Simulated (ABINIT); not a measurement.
BiTe$_{3}$: positron calculation (part 1 of 2)

BiTe$_{3}$ (R3m, 4 atoms in the cell), computed with Kohn-Sham DFT of a periodic cell, LDA, JTH PAW LDA v2.0 sp, no spin polarisation (ABINIT 10.8.3).

The structure derives from a Materials Project entry.

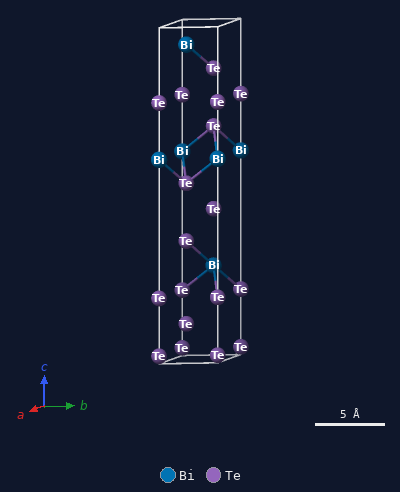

**Figure 1.** The input geometry (ball-and-stick view of the cell 3 times as large as that of the calculation, set on its symmetry axes, seen slightly off an axis). An atom can appear more than once, as a periodic image.

Input
```
# Datasets
ndtset 2

# Pseudopotentials
pp_dirpath "./"
pseudos "Bi.LDA_PW-JTH_sp.xml, Te.LDA_PW-JTH.xml"

# Structure
acell 8.6580036017 8.6580036017 8.6580036017 Angstrom
rprim
     0.2492952520     0.1439306808     0.9576720923
    -0.2492952520     0.1439306808     0.9576720923
     0.0000000000    -0.2878613617     0.9576720923
ntypat 2
znucl 83 52
natom 4
typat 1 2 2 2
xred
   0.6074350000   0.6074350000   0.6074350000
   0.1948200000   0.1948200000   0.1948200000
   0.0227230000   0.0227230000   0.0227230000
   0.7765230000   0.7765230000   0.7765230000

# Plane-wave basis
ecut 299.325249 eV
pawecutdg 22.0

# Exchange and correlation
ixc 7

# SCF cycle
nstep 80

# Output
iomode 3
prteig 0
prtebands 0
prtwf 0

# Dataset 1: electrons
kptopt1 1
ngkpt1 5 5 5
nshiftk1 1
shiftk1 0.0 0.0 0.0
nband1 16
occopt1 3
tsmear1 0.05 eV
tolvrs1 1.0e-10
prtden1 1

# Dataset 2: positron in the electrons' density
positron2 1
ixcpositron2 31
getden2 1
kptopt2 0
nkpt2 1
kpt2 0.0 0.0 0.0
nband2 1
occopt2 2
occ2 1.0
posocc2 1.0
toldfe2 1.0e-7
nline2 10
nnsclo2 2
optforces2 0
optstress2 0
prtden2 0
```

Run on 1 thread of Arm Neoverse V1, 24 GiB of memory available, shared host.

Run as:
```bash
abinit run.abi > log 2>&1
```

The program's output
```
.Version 10.8.3 of ABINIT
 DATASET    1 : space group R3 m (#160); Bravais hR (rhombohedral)
================================================================================
 Values of the parameters that define the memory need for DATASET  1.
     intxc =       0    ionmov =       0      iscf =      17    lmnmax =       8
     lnmax =       4     mgfft =      50  mpssoang =       2    mqgrid =    3001
     natom =       4  nloc_mem =       2    nspden =       1   nspinor =       1
    nsppol =       1      nsym =       6    n1xccc =       1    ntypat =       2
    occopt =       3   xclevel =       1
       mpw =        1594          nfft =      125000          nkpt =          19
 PAW method is used; the additional fine FFT grid is defined by:
   mgfftf=        72    nfftf =    373248
================================================================================
================================================================================

 DATASET    2 : space group R3 m (#160); Bravais hR (rhombohedral)
================================================================================
 Values of the parameters that define the memory need for DATASET  2.
     intxc =       0    ionmov =       0      iscf =      17    lmnmax =       8
     lnmax =       4     mgfft =      50  mpssoang =       2    mqgrid =    3001
     natom =       4  nloc_mem =       2    nspden =       1   nspinor =       1
    nsppol =       1      nsym =       6    n1xccc =       1    ntypat =       2
    occopt =       2   xclevel =       1
       mpw =         768          nfft =      125000          nkpt =           1
 PAW method is used; the additional fine FFT grid is defined by:
   mgfftf=        72    nfftf =    373248
================================================================================
================================================================================

--------------------------------------------------------------------------------
------------- Echo of variables that govern the present computation ------------
--------------------------------------------------------------------------------
 -outvars: echo values of preprocessed input variables --------
            acell      1.6361255604E+01  1.6361255604E+01  1.6361255604E+01 Bohr
              amu      2.08980370E+02  1.27600000E+02
             ecut      1.10000000E+01 Hartree
           getden1          0
           getden2          1
              ixc           7
      ixcpositron1          1
      ixcpositron2         31
           jdtset        1    2
           kptopt1          1
           kptopt2          0
         kptrlatt        5    0    0      0    5    0      0    0    5
          kptrlen1     4.07878334E+01
          kptrlen2     3.00000000E+01
            natom           4
            nband1         16
            nband2          1
           ndtset           2
            ngfft          50      50      50
          ngfftdg          72      72      72
             nkpt1         19
             nkpt2          1
            nline1          4
            nline2         10
           nnsclo1          0
           nnsclo2          2
            nstep          80
             nsym           6
           ntypat           2
           occopt1          3
           occopt2          2
        optforces1          2
        optforces2          0
        optstress1          1
        optstress2          0
        pawecutdg      2.20000000E+01 Hartree
         positron1          0
         positron2          1
           prtden1          1
           prtden2          0
        prtebands           0
           prteig           0
            prtwf           0
            rprim      2.4929525200E-01  1.4393068080E-01  9.5767209230E-01
                      -2.4929525200E-01  1.4393068080E-01  9.5767209230E-01
                       0.0000000000E+00 -2.8786136170E-01  9.5767209230E-01
           shiftk1     0.00000000E+00  0.00000000E+00  0.00000000E+00
           shiftk2     5.00000000E-01  5.00000000E-01  5.00000000E-01
          spgroup         160
           toldfe1     0.00000000E+00 Hartree
           toldfe2     1.00000000E-07 Hartree
           tolvrs1     1.00000000E-10
           tolvrs2     0.00000000E+00
           tsmear1     1.83746611E-03 Hartree
           tsmear2     1.00000000E-02 Hartree
            typat      1  2  2  2
           useylm           1
           xangst     -5.2559966384E-18 -5.2591757827E-10  1.5109693705E+01
                      -8.7444466413E-18 -1.6867524349E-10  4.8460667029E+00
                      -1.1184246841E-18 -1.9673587687E-11  5.6522520116E-01
                      -4.5019247590E-19 -6.7231371985E-10  1.9315687580E+01
            xcart     -9.9323941652E-18 -9.9384018773E-10  2.8553182950E+01
                      -1.6524609275E-17 -3.1875001441E-10  9.1577388564E+00
                      -2.1135163454E-18 -3.7177692643E-11  1.0681208297E+00
                      -8.5074048339E-19 -1.2704888012E-09  3.6501359460E+01
             xred      6.0743500000E-01  6.0743500000E-01  6.0743500000E-01
                       1.9482000000E-01  1.9482000000E-01  1.9482000000E-01
                       2.2723000000E-02  2.2723000000E-02  2.2723000000E-02
                       7.7652300000E-01  7.7652300000E-01  7.7652300000E-01
            znucl       83.00000   52.00000

================================================================================

 chkinp: Checking input parameters for consistency, jdtset=   1.

 chkinp: Checking input parameters for consistency, jdtset=   2.

================================================================================
== DATASET  1 ==================================================================

--- !DatasetInfo
iteration_state: {dtset: 1, }
dimensions: {natom: 4, nkpt: 19, mband: 16, nsppol: 1, nspinor: 1, nspden: 1, mpw: 1594, }
cutoff_energies: {ecut:  11.0, pawecutdg:  22.0, }
electrons: {nelect:   2.30000000E+01, charge:   0.00000000E+00, occopt:   3.00000000E+00, tsmear:   1.83746611E-03, }
meta: {optdriver: 0, ionmov: 0, optcell: 0, iscf: 17, paral_kgb: 0, }
...

 Exchange-correlation functional for the present dataset will be:
  LDA: Perdew-Wang 92 LSD fit to Ceperley-Alder data - ixc=7
  J.P.Perdew and Y.Wang, PRB 45, 13244 (1992)

 Real(R)+Recip(G) space primitive vectors, cartesian coordinates (Bohr,Bohr^-1):
 R(1)=  4.0787833  2.3548867 15.6687179  G(1)=  0.1225856  0.0707748  0.0212738
 R(2)= -4.0787833  2.3548867 15.6687179  G(2)= -0.1225856  0.0707748  0.0212738
 R(3)=  0.0000000 -4.7097733 15.6687179  G(3)=  0.0000000 -0.1415496  0.0212738
 Unit cell volume ucvol=  9.0299502E+02 bohr^3
 Angles (23,13,12)=  2.88716255E+01  2.88716255E+01  2.88716255E+01 degrees

 Coarse grid specifications (used for wave-functions):

 getcut: wavevector=  0.0000  0.0000  0.0000  ngfft=  50  50  50
         ecut(hartree)=     11.000   => boxcut(ratio)=   2.04699

 Fine grid specifications (used for densities):

 getcut: wavevector=  0.0000  0.0000  0.0000  ngfft=  72  72  72
         ecut(hartree)=     22.000   => boxcut(ratio)=   2.08526

--- Pseudopotential description ------------------------------------------------
- pspini: atom type   1  psp file is ./Bi.LDA_PW-JTH_sp.xml
 Pseudopotential format is: paw10
 basis_size (lnmax)=  4 (lmn_size=  8), orbitals=   0   0   1   1
 Spheres core radius: rc_sph= 2.90574018
 Shapefunction is SIN type: shapef(r)=[sin(pi*r/rshp)/(pi*r/rshp)]**2
 Radius for shape functions =  2.20555141
 Compensation charge density is not taken into account in XC energy/potential

- pspini: atom type   2  psp file is ./Te.LDA_PW-JTH.xml
 Pseudopotential format is: paw10
 basis_size (lnmax)=  4 (lmn_size=  8), orbitals=   0   0   1   1
 Spheres core radius: rc_sph= 2.31107438
 Shapefunction is SIN type: shapef(r)=[sin(pi*r/rshp)/(pi*r/rshp)]**2
 Radius for shape functions =  2.10488624
 Compensation charge density is not taken into account in XC energy/potential

   9.99678620E+03                                ecore*ucvol(ha*bohr**3)
--------------------------------------------------------------------------------

================================================================================

--- !BeginCycle
iteration_state: {dtset: 1, }
solver: {iscf: 17, nstep: 80, nline: 4, wfoptalg: 10, }
tolerances: {tolvrs: 1.00E-10, }
...

     iter   Etot(hartree)      deltaE(h)  residm     nres2
 ETOT  1  -30.997707118580    -3.100E+01 3.186E-02 1.085E+00
 ETOT  2  -31.063293885945    -6.559E-02 2.572E-03 1.080E-01
 ETOT  3  -31.063100403099     1.935E-04 1.451E-04 1.099E-02
 ETOT  4  -31.063097720955     2.682E-06 6.451E-05 3.775E-04
 ETOT  5  -31.063097098439     6.225E-07 5.012E-06 4.074E-05
 ETOT  6  -31.063097053756     4.468E-08 1.697E-06 5.971E-06
 ETOT  7  -31.063097064224    -1.047E-08 2.609E-07 4.804E-07
 ETOT  8  -31.063097063527     6.976E-10 4.703E-08 4.330E-08
 ETOT  9  -31.063097063366     1.605E-10 1.441E-08 5.695E-09
 ETOT 10  -31.063097063358     8.360E-12 1.779E-09 8.875E-10
 ETOT 11  -31.063097063357     1.240E-12 8.023E-10 9.647E-11

 At SCF step   11       nres2   =  9.65E-11 < tolvrs=  1.00E-10 =>converged.

 Cartesian components of stress tensor (hartree/bohr^3)
  sigma(1 1)=  1.12766678E-04  sigma(3 2)=  4.30652045E-13
  sigma(2 2)=  1.12766681E-04  sigma(3 1)=  0.00000000E+00
  sigma(3 3)=  1.45590977E-04  sigma(2 1)=  0.00000000E+00

--- !ResultsGS
iteration_state: {dtset: 1, }
comment   : Summary of ground state results
lattice_vectors:
- [  4.0787833,   2.3548867,  15.6687179, ]
- [ -4.0787833,   2.3548867,  15.6687179, ]
- [  0.0000000,  -4.7097733,  15.6687179, ]
lattice_lengths: [  16.36126,   16.36126,   16.36126, ]
lattice_angles: [ 28.872,  28.872,  28.872, ] # degrees, (23, 13, 12)
lattice_volume:   9.0299502E+02
convergence: {deltae:  1.240E-12, res2:  9.647E-11, residm:  8.023E-10, diffor: null, }
etotal    :  -3.10630971E+01
entropy   :   0.00000000E+00
fermie    :  -2.68062297E-01
cartesian_stress_tensor: # hartree/bohr^3
- [  1.12766678E-04,   0.00000000E+00,   0.00000000E+00, ]
- [  0.00000000E+00,   1.12766681E-04,   4.30652045E-13, ]
- [  0.00000000E+00,   4.30652045E-13,   1.45590977E-04, ]
pressure_GPa:  -3.6396E+00
xred      :
- [  6.0743E-01,   6.0743E-01,   6.0743E-01, Bi]
- [  1.9482E-01,   1.9482E-01,   1.9482E-01, Te]
- [  2.2723E-02,   2.2723E-02,   2.2723E-02, Te]
- [  7.7652E-01,   7.7652E-01,   7.7652E-01, Te]
cartesian_forces: # hartree/bohr
- [ -7.02630619E-20,  -2.36913683E-20,  -5.85667179E-04, ]
- [  1.41530753E-19,   1.25141850E-19,   1.63722630E-03, ]
- [ -3.78021869E-20,  -2.03128932E-19,  -1.41459783E-03, ]
- [ -3.34655037E-20,   1.01678451E-19,   3.63038715E-04, ]
force_length_stats: {min:   3.63038715E-04, max:   1.63722630E-03, mean:   1.00013251E-03, }
...

 Integrated electronic density in atomic spheres:
 ------------------------------------------------
 Atom  Sphere_radius  Integrated_density
    1        2.90574          3.42788992
    2        2.31107          3.06500625
    3        2.31107          3.05675358
    4        2.31107          3.02531899

================================================================================

 ----iterations are completed or convergence reached----

 Mean square residual over all n,k,spin=   37.456E-13; max=  80.227E-11
 reduced coordinates (array xred) for    4 atoms
       0.607435000000      0.607435000000      0.607435000000
       0.194820000000      0.194820000000      0.194820000000
       0.022723000000      0.022723000000      0.022723000000
       0.776523000000      0.776523000000      0.776523000000
 rms dE/dt=  1.7791E-02; max dE/dt=  2.2026E-02; dE/dt below (all hartree)
    1       0.009037806774      0.009037806774      0.009037806774
    2      -0.025792084003     -0.025792084003     -0.025792084003
    3       0.022026087358      0.022026087358      0.022026087358
    4      -0.005827198229     -0.005827198229     -0.005827198229

 cartesian coordinates (angstrom) at end:
    1     -0.00000000000000    -0.00000000052592    15.10969370539157
    2     -0.00000000000000    -0.00000000016868     4.84606670291371
    3     -0.00000000000000    -0.00000000001967     0.56522520116163
    4     -0.00000000000000    -0.00000000067231    19.31568758005676
```

Timing: the ABINIT run behind this (4 atoms in its input) took 45 s of wall time on one thread of Arm Neoverse V1. The machine was shared with other jobs.
